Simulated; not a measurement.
# F interstitial in AlP: how the atoms around it move

An F interstitial in AlP, a crystal with space group F4̄3m: charge state −1, in a supercell of 55 atoms. The atoms were relaxed with r²SCAN.

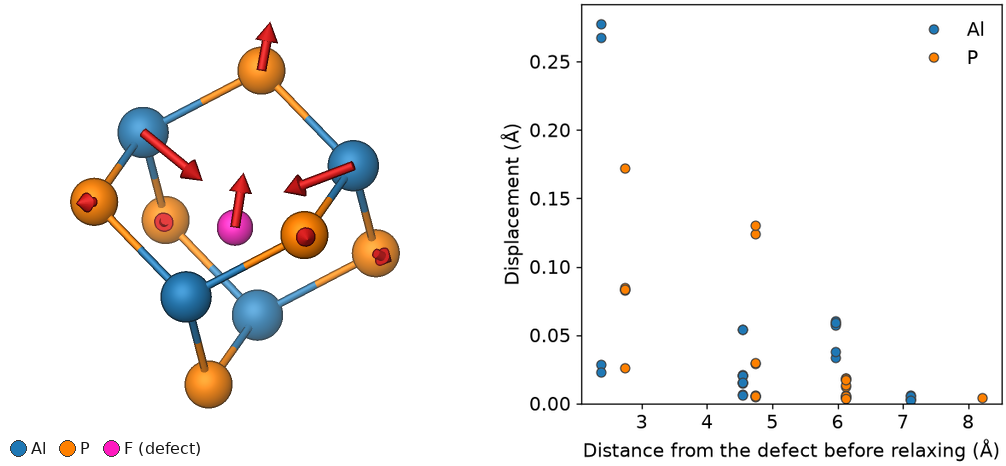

Left: the surroundings of the defect before relaxing, with arrows 5 times as long as the displacements. Right: how far each other atom moves.

The nearest neighbours of the F atom are four Al. Some of them move toward it and others away: Al from 2.37 Å to 1.99–2.47 Å. F itself leaves the site's centre by 0.19 Å. The largest displacement of another atom is 0.28 Å; beyond 5.8 Å, half the shortest distance between a defect and its periodic image, no atom moves by more than 0.07 Å.

The run (relaxation of atoms, r2SCAN, Al27P27F, 55 atoms, charge -1, k-mesh 2×2×2, cutoff 500 eV) took 9.5 min on 4 threads of Arm Neoverse V1, shared host.
